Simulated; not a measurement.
# The series with 17 electrons, Cu¹²⁺ to Cf⁸¹⁺, part 2 of 2

What does a rising nuclear charge do to the levels of a fixed set of electrons? The series is run ion by ion, each ion in its NIST ground configuration.

The radial solver; Dirac Kohn-Sham, PBE, spin-unpolarised, spherical densities, point nucleus; open shells fill j = l - 1/2 first. In the logs a row gives level, spin channel, occupation and eigenvalue; Etot, Ekin, Encl (electron-nucleus), Eh (Hartree) and Exc are energies, all in hartree; err is the last residual, it the number of iterations.

**15. Er⁵¹⁺, [Ne] 3s2 3p5**

The run's settings:

```text
Z 68
configuration [Ne] 3s2 3p5 4s0 3d0 4p0
relativity Dirac
functional pbe,pbe
spin unpolarised
j_filling energy
nucleus point
c 137.035999084
```

The program printed:

```text
1s1/2   1   2.0000       -2236.75926833
2s1/2   1   2.0000        -480.17478413
2p1/2   1   2.0000        -464.69720488
2p3/2   1   4.0000        -430.34939880
3s1/2   1   2.0000        -187.40061216
3p1/2   1   2.0000        -181.58233590
3p3/2   1   3.0000        -172.82654431
4s1/2   1   0.0000         -98.29686682
3d3/2   1   0.0000        -164.63649642
3d5/2   1   0.0000        -162.55868888
4p1/2   1   0.0000         -95.78930761
4p3/2   1   0.0000         -92.43148256
Etot -10548.51216806657
Ekin 11875.848886797528
Encl -23522.401036609663
Eh 1253.383170125363
Exc -155.34318837979924
err 3.5797412313305368e-09
it 13
```

The top filled level is 3p3/2, -4702.8 eV.

**16. Lu⁵⁴⁺, [Ne] 3s2 3p5**

Settings, as their differences from step 15:

```diff
@@ -1,2 +1,2 @@
-Z 68
+Z 71
 configuration [Ne] 3s2 3p5 4s0 3d0 4p0
```

The program printed:

```text
1s1/2   1   2.0000       -2465.35936120
2s1/2   1   2.0000        -534.49294900
2p1/2   1   2.0000        -517.95160406
2p3/2   1   4.0000        -476.10177102
3s1/2   1   2.0000        -209.38687523
3p1/2   1   2.0000        -203.16044271
3p3/2   1   3.0000        -192.40686585
4s1/2   1   0.0000        -110.00034175
3d3/2   1   0.0000        -183.74805340
3d5/2   1   0.0000        -181.20776700
4p1/2   1   0.0000        -107.31267972
4p3/2   1   0.0000        -103.17220461
Etot -11616.970830749464
Ekin 13246.816029086833
Encl -26022.8380004502
Eh 1323.1973607121556
Exc -164.14622009825288
err 3.272648237504059e-09
it 13
```

Highest occupied level: 3p3/2 at -5235.7 eV.

**17. W⁵⁷⁺, [Ne] 3s2 3p5**

Settings, as their differences from step 16:

```diff
@@ -1,2 +1,2 @@
-Z 71
+Z 74
 configuration [Ne] 3s2 3p5 4s0 3d0 4p0
```

The program printed:

```text
1s1/2   1   2.0000       -2707.97609417
2s1/2   1   2.0000        -592.54597982
2p1/2   1   2.0000        -574.88441809
2p3/2   1   4.0000        -524.23677769
3s1/2   1   2.0000        -232.84142789
3p1/2   1   2.0000        -226.18850961
3p3/2   1   3.0000        -213.07964655
4s1/2   1   0.0000        -122.46454818
3d3/2   1   0.0000        -203.94631884
3d5/2   1   0.0000        -200.86938105
4p1/2   1   0.0000        -119.58972953
4p3/2   1   0.0000        -114.52476005
Etot -12748.457155218257
Ekin 14738.62924152087
Encl -28708.479645035863
Eh 1394.6061761279072
Exc -173.21292783117104
err 3.012004872079842e-09
it 13
```

The top filled level is 3p3/2, -5798.2 eV.

**18. Ir⁶⁰⁺, [Ne] 3s2 3p5**

Settings, as their differences from step 17:

```diff
@@ -1,2 +1,2 @@
-Z 74
+Z 77
 configuration [Ne] 3s2 3p5 4s0 3d0 4p0
```

The program printed:

```text
1s1/2   1   2.0000       -2965.28160261
2s1/2   1   2.0000        -654.54067072
2p1/2   1   2.0000        -635.69550385
2p3/2   1   4.0000        -574.76890661
3s1/2   1   2.0000        -257.82870741
3p1/2   1   2.0000        -250.72885222
3p3/2   1   3.0000        -234.85492536
4s1/2   1   0.0000        -135.71637417
3d3/2   1   0.0000        -225.24101510
3d5/2   1   0.0000        -221.54536469
4p1/2   1   0.0000        -132.64655897
4p3/2   1   0.0000        -126.49454538
Etot -13945.623050000402
Ekin 16364.148143834354
Encl -31594.96779482063
Eh 1467.7703622282565
Exc -182.57376124238442
err 2.7906559510162405e-09
it 13
```

3p3/2 is the highest filled level (-6390.7 eV).

**19. Hg⁶³⁺, [Ne] 3s2 3p5**

Settings, as their differences from step 18:

```diff
@@ -1,2 +1,2 @@
-Z 77
+Z 80
 configuration [Ne] 3s2 3p5 4s0 3d0 4p0
```

The program printed:

```text
1s1/2   1   2.0000       -3238.03663467
2s1/2   1   2.0000        -720.71200254
2p1/2   1   2.0000        -700.61178350
2p3/2   1   4.0000        -627.71327415
3s1/2   1   2.0000        -284.42146538
3p1/2   1   2.0000        -276.85178767
3p3/2   1   3.0000        -257.74329694
4s1/2   1   0.0000        -149.78602319
3d3/2   1   0.0000        -247.64243571
3d5/2   1   0.0000        -243.23763530
4p1/2   1   0.0000        -146.51247521
4p3/2   1   0.0000        -139.08727607
Etot -15211.464168260056
Ekin 18138.592052653537
Encl -34700.66342225873
Eh 1542.8710593839976
Exc -192.26385803885876
err 2.6030213569379923e-09
it 13
```

Highest occupied level: 3p3/2 at -7013.6 eV.

**20. Bi⁶⁶⁺, [Ne] 3s2 3p5**

Settings, as their differences from step 19:

```diff
@@ -1,2 +1,2 @@
-Z 80
+Z 83
 configuration [Ne] 3s2 3p5 4s0 3d0 4p0
```

The program printed:

```text
1s1/2   1   2.0000       -3527.10631028
2s1/2   1   2.0000        -791.32825455
2p1/2   1   2.0000        -769.89209941
2p3/2   1   4.0000        -683.08556453
3s1/2   1   2.0000        -312.70218711
3p1/2   1   2.0000        -304.63698622
3p3/2   1   3.0000        -281.75590639
4s1/2   1   0.0000        -164.70755063
3d3/2   1   0.0000        -271.16144308
3d5/2   1   0.0000        -265.94817579
4p1/2   1   0.0000        -161.22050382
4p3/2   1   0.0000        -152.30898772
Etot -16549.380590357978
Ekin 20080.11527836797
Encl -38047.285765318586
Eh 1620.1140229459168
Exc -202.3241263532818
err 2.4443886585349208e-09
it 13
```

3p3/2 is the highest filled level (-7667.0 eV).

**21. Rn⁶⁹⁺, [Ne] 3s2 3p5**

Settings, as their differences from step 20:

```diff
@@ -1,2 +1,2 @@
-Z 83
+Z 86
 configuration [Ne] 3s2 3p5 4s0 3d0 4p0
```

The program printed:

```text
1s1/2   1   2.0000       -3833.47983180
2s1/2   1   2.0000        -866.69741491
2p1/2   1   2.0000        -843.83329162
2p3/2   1   4.0000        -740.90194911
3s1/2   1   2.0000        -342.76486077
3p1/2   1   2.0000        -334.17515337
3p3/2   1   3.0000        -306.90443899
4s1/2   1   0.0000        -180.51952941
3d3/2   1   0.0000        -295.80946290
3d5/2   1   0.0000        -289.67901310
4p1/2   1   0.0000        -176.80802480
4p3/2   1   0.0000        -166.16603576
Etot -17963.252767101567
Ekin 22210.566049591685
Encl -41660.75113980195
Eh 1699.7349738044513
Exc -212.8026506957542
err 2.310827531251648e-09
it 13
```

3p3/2 is the highest filled level (-8351.3 eV).

**22. Ac⁷²⁺, [Ne] 3s2 3p5**

Settings, as their differences from step 21:

```diff
@@ -1,2 +1,2 @@
-Z 86
+Z 89
 configuration [Ne] 3s2 3p5 4s0 3d0 4p0
```

The program printed:

```text
1s1/2   1   2.0000       -4158.29542661
2s1/2   1   2.0000        -947.17531392
2p1/2   1   2.0000        -922.77789308
2p3/2   1   4.0000        -801.17897835
3s1/2   1   2.0000        -374.71720746
3p1/2   1   2.0000        -365.57014719
3p3/2   1   3.0000        -333.20110300
4s1/2   1   0.0000        -197.26588524
3d3/2   1   0.0000        -321.59847335
3d5/2   1   0.0000        -314.43219206
4p1/2   1   0.0000        -193.31756950
4p3/2   1   0.0000        -180.66509291
Etot -19457.537689122888
Ekin 24556.502515193653
Encl -45572.29013897541
Eh 1782.0064793898841
Exc -223.75654473101366
err 2.1993563244873224e-09
it 13
```

The top filled level is 3p3/2, -9066.9 eV.

**23. U⁷⁵⁺, [Ne] 3s2 3p5**

Settings, as their differences from step 22:

```diff
@@ -1,2 +1,2 @@
-Z 89
+Z 92
 configuration [Ne] 3s2 3p5 4s0 3d0 4p0
```

The program printed:

```text
1s1/2   1   2.0000       -4502.87232583
2s1/2   1   2.0000       -1033.17607892
2p1/2   1   2.0000       -1007.12400026
2p3/2   1   4.0000        -863.93343646
3s1/2   1   2.0000        -408.68352890
3p1/2   1   2.0000        -398.94167725
3p3/2   1   3.0000        -360.65860231
4s1/2   1   0.0000        -214.99695782
3d3/2   1   0.0000        -348.54098663
3d5/2   1   0.0000        -340.20974260
4p1/2   1   0.0000        -210.79783159
4p3/2   1   0.0000        -195.81314319
Etot -21037.392289539905
Ekin 27150.575418106368
Encl -49819.96021543142
Eh 1867.2469396920442
Exc -235.25443190689413
err 2.1075714460440878e-09
it 13
```

The top filled level is 3p3/2, -9814.0 eV.

**24. Am⁷⁸⁺, [Ne] 3s2 3p5**

Settings, as their differences from step 23:

```diff
@@ -1,2 +1,2 @@
-Z 92
+Z 95
 configuration [Ne] 3s2 3p5 4s0 3d0 4p0
```

The program printed:

```text
1s1/2   1   2.0000       -4868.75237238
2s1/2   1   2.0000       -1125.18577353
2p1/2   1   2.0000       -1097.33811920
2p3/2   1   4.0000        -929.18214406
3s1/2   1   2.0000        -444.80839690
3p1/2   1   2.0000        -434.42879506
3p3/2   1   3.0000        -389.29009483
4s1/2   1   0.0000        -233.77086876
3d3/2   1   0.0000        -376.65001935
3d5/2   1   0.0000        -367.01363797
4p1/2   1   0.0000        -229.30496805
4p3/2   1   0.0000        -211.61747077
Etot -22708.834164942837
Ekin 30033.44475220467
Encl -54450.7316125396
Eh 1955.832521110015
Exc -247.37982571791918
err 2.03370951274755e-09
it 13
```

The top filled level is 3p3/2, -10593.1 eV.

**25. Cf⁸¹⁺, [Ne] 3s2 3p5**

Settings, as their differences from step 24:

```diff
@@ -1,2 +1,2 @@
-Z 95
+Z 98
 configuration [Ne] 3s2 3p5 4s0 3d0 4p0
```

The program printed:

```text
1s1/2   1   2.0000       -5257.75506904
2s1/2   1   2.0000       -1223.78049118
2p1/2   1   2.0000       -1193.97216213
2p3/2   1   4.0000        -996.94168819
3s1/2   1   2.0000        -483.26151313
3p1/2   1   2.0000        -472.19448232
3p3/2   1   3.0000        -419.10913021
4s1/2   1   0.0000        -253.65531387
3d3/2   1   0.0000        -405.93904653
3d5/2   1   0.0000        -394.84574005
4p1/2   1   0.0000        -248.90430075
4p3/2   1   0.0000        -228.08564129
Etot -24478.954454510636
Ekin 33256.49247753768
Encl -59523.4244084122
Eh 2048.213304150523
Exc -260.2358277866392
err 1.976055362481844e-09
it 13
```

Highest occupied level: 3p3/2 at -11404.5 eV.

**26. What came out**

This closing draws on all 2 parts.

| ion | E (hartree) | ε(3d3/2, empty) (eV) | ε(3d5/2, empty) (eV) | ε(4s1/2, empty) (eV) | ε(4p1/2, empty) (eV) | ε(4p3/2, empty) (eV) | <r>(4p3/2) (bohr) |
| --- | --- | --- | --- | --- | --- | --- | --- |
| Cu¹²⁺ | -1593.13900 | -318.94 | -318.28 | -196.45 | -180.95 | -179.79 | 1.330 |
| Ge¹⁵⁺ | -1988.21301 | -471.20 | -470.00 | -286.08 | -266.98 | -264.94 | 1.125 |
| Br¹⁸⁺ | -2429.09970 | -651.18 | -649.17 | -391.76 | -369.01 | -365.69 | 0.9764 |
| Sr²¹⁺ | -2916.42072 | -858.87 | -855.71 | -513.62 | -487.17 | -482.02 | 0.8627 |
| Nb²⁴⁺ | -3450.88021 | -1094.3 | -1089.6 | -651.80 | -621.59 | -613.98 | 0.7730 |
| Ru²⁷⁺ | -4033.26986 | -1357.5 | -1350.7 | -806.52 | -772.48 | -761.60 | 0.7002 |
| Ag³⁰⁺ | -4664.47552 | -1648.7 | -1639.1 | -977.99 | -940.05 | -924.93 | 0.6399 |
| Sn³³⁺ | -5345.48532 | -1967.8 | -1954.8 | -1166.5 | -1124.6 | -1104.1 | 0.5891 |
| I³⁶⁺ | -6077.39939 | -2315.1 | -2297.9 | -1372.3 | -1326.3 | -1299.0 | 0.5457 |
| Ba³⁹⁺ | -6861.4413 | -2690.7 | -2668.2 | -1595.8 | -1545.6 | -1510.0 | 0.5082 |
| Pr⁴²⁺ | -7698.9716 | -3094.8 | -3065.9 | -1837.4 | -1782.9 | -1736.9 | 0.4754 |
| Sm⁴⁵⁺ | -8591.5040 | -3527.6 | -3491.0 | -2097.4 | -2038.5 | -1980.1 | 0.4465 |
| Tb⁴⁸⁺ | -9540.7240 | -3989.3 | -3943.5 | -2376.4 | -2312.9 | -2239.4 | 0.4208 |
| Er⁵¹⁺ | -10548.5122 | -4480.0 | -4423.4 | -2674.8 | -2606.6 | -2515.2 | 0.3978 |
| Lu⁵⁴⁺ | -11616.9708 | -5000.0 | -4930.9 | -2993.3 | -2920.1 | -2807.5 | 0.3771 |
| W⁵⁷⁺ | -12748.4572 | -5549.7 | -5465.9 | -3332.4 | -3254.2 | -3116.4 | 0.3583 |
| Ir⁶⁰⁺ | -13945.6231 | -6129.1 | -6028.6 | -3693.0 | -3609.5 | -3442.1 | 0.3413 |
| Hg⁶³⁺ | -15211.4642 | -6738.7 | -6618.8 | -4075.9 | -3986.8 | -3784.8 | 0.3257 |
| Bi⁶⁶⁺ | -16549.3806 | -7378.7 | -7236.8 | -4481.9 | -4387.0 | -4144.5 | 0.3114 |
| Rn⁶⁹⁺ | -17963.2528 | -8049.4 | -7882.6 | -4912.2 | -4811.2 | -4521.6 | 0.2982 |
| Ac⁷²⁺ | -19457.5377 | -8751.1 | -8556.1 | -5367.9 | -5260.4 | -4916.1 | 0.2860 |
| U⁷⁵⁺ | -21037.3923 | -9484.3 | -9257.6 | -5850.4 | -5736.1 | -5328.3 | 0.2747 |
| Am⁷⁸⁺ | -22708.8342 | -10249.2 | -9986.9 | -6361.2 | -6239.7 | -5758.4 | 0.2641 |
| Cf⁸¹⁺ | -24478.9545 | -11046.2 | -10744.3 | -6902.3 | -6773.0 | -6206.5 | 0.2543 |

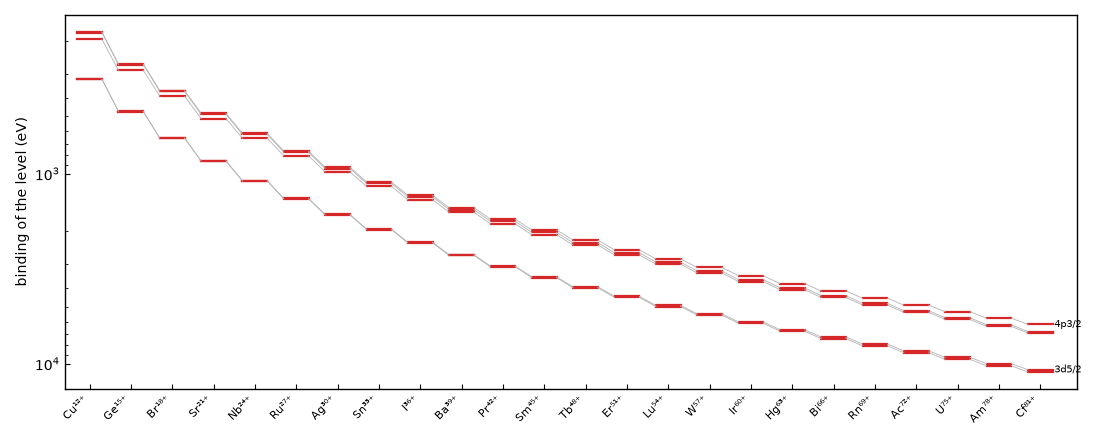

The outer levels along the series, on a logarithmic scale; empty levels red.

What this shows: Between Cu¹²⁺ and Cf⁸¹⁺, 4p3/2 binds 34.5 times more strongly and its mean radius falls by a factor 5.23. The order of these tabulated levels, which need not hold every outer shell, does not change along the series.

Run times: 24 timed runs behind this took 0.07 to 0.08 s of wall time each (median 0.07 s), on one thread (processor not recorded).
